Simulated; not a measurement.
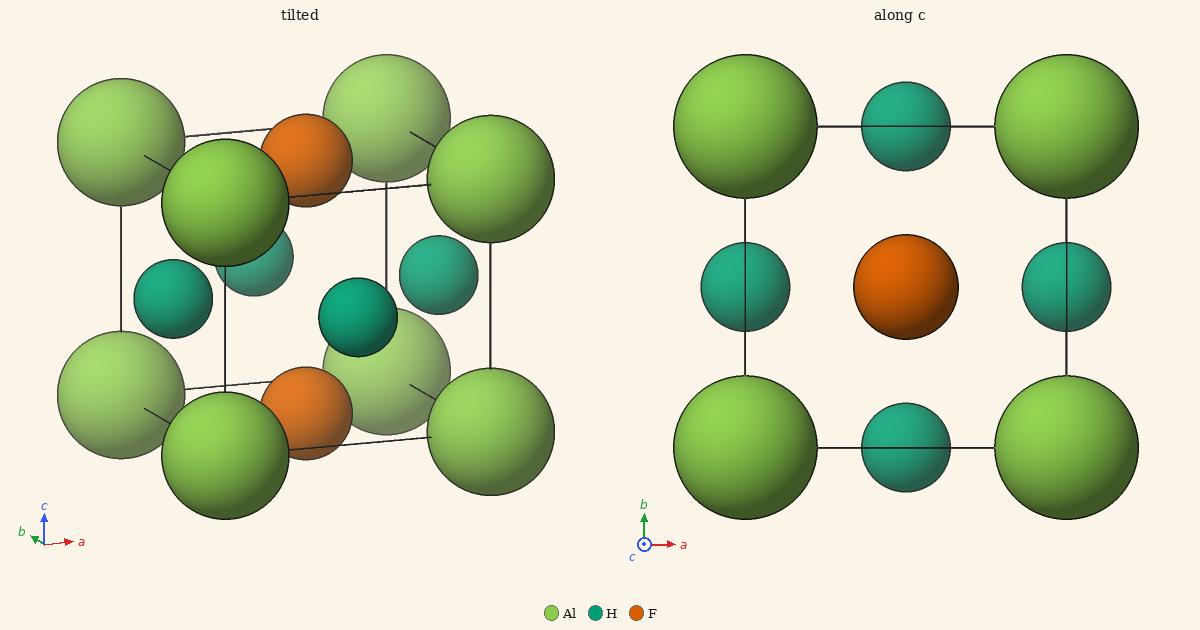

Spheres-only representation of a periodic structure, projected slightly off an axis and along the c axis. The frame is the conventional unit cell; atoms at its boundary are shown with their periodic copies. Cell: a = 3.16 Å, b = 3.16 Å, c = 2.88 Å, α = 90.00°, β = 90.00°, γ = 90.00°.

The structure comes from a structure type filled with these elements by a generator (whether the compound takes this form wasn't checked). Earlier steps of the study may have refined or changed the cell and positions. The program was used for an electronic-structure calculation on it.

Caption:

Answer. Chemical formula AlH$_{2}$F. The lattice is primitive tetragonal and the space group P4/mmm (No. 123). Content of the cell: 1 Al, 2 H, 1 F (Z = 1). Al is surrounded by eight H and four F in a cuboctahedral arrangement (about 2.1 Å to H, 2.2 Å to F). About every H there are four Al in a distorted square planar arrangement at about 2.1 Å. About every F there are four Al in a square planar arrangement at about 2.2 Å.

Electronic-structure method: DFT PBE, scalar-relativistic, plane waves, PAW. Parameters: cutoff 420 eV, a 14×14×16 k-point grid, Gaussian smearing of 0.1 eV, no spin polarisation.

What is the band gap, if any?

Answer. A metal: bands cross the Fermi level.

How charged are the atoms, by the Bader scheme?

Answer. Al +2.15 e; H -0.59 e; F -0.97 e.

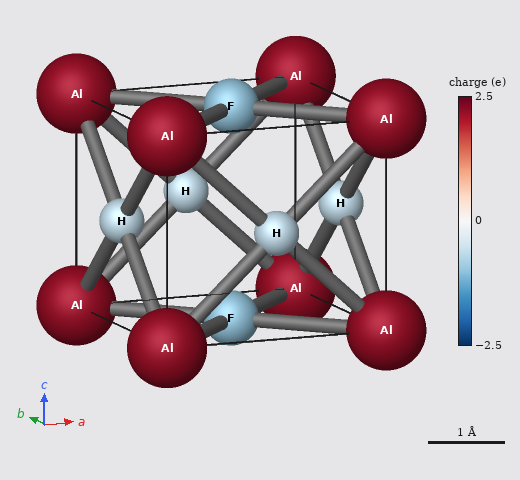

The atoms coloured by those charges. The run's cell of 4 atoms is drawn.

Are forces and stress small enough to call this relaxed?

Answer. Yes. All forces vanish to within 0.01 eV/Å. The pressure is 0.0 GPa, close to zero.

Time and hardware: the PBE single point behind this (4 atoms in its input) took 56 s of wall time on one thread of Intel Xeon Platinum 8259CL (Skylake/Cascade Lake), with a peak memory of 0.47 GiB. Command: `dft run input.yaml --threads 1 --pin off --max-ram 2560MiB --backend cpu --events-out ev --progress --plain --runs-dir out`. The host was shared, and the program was a development build.
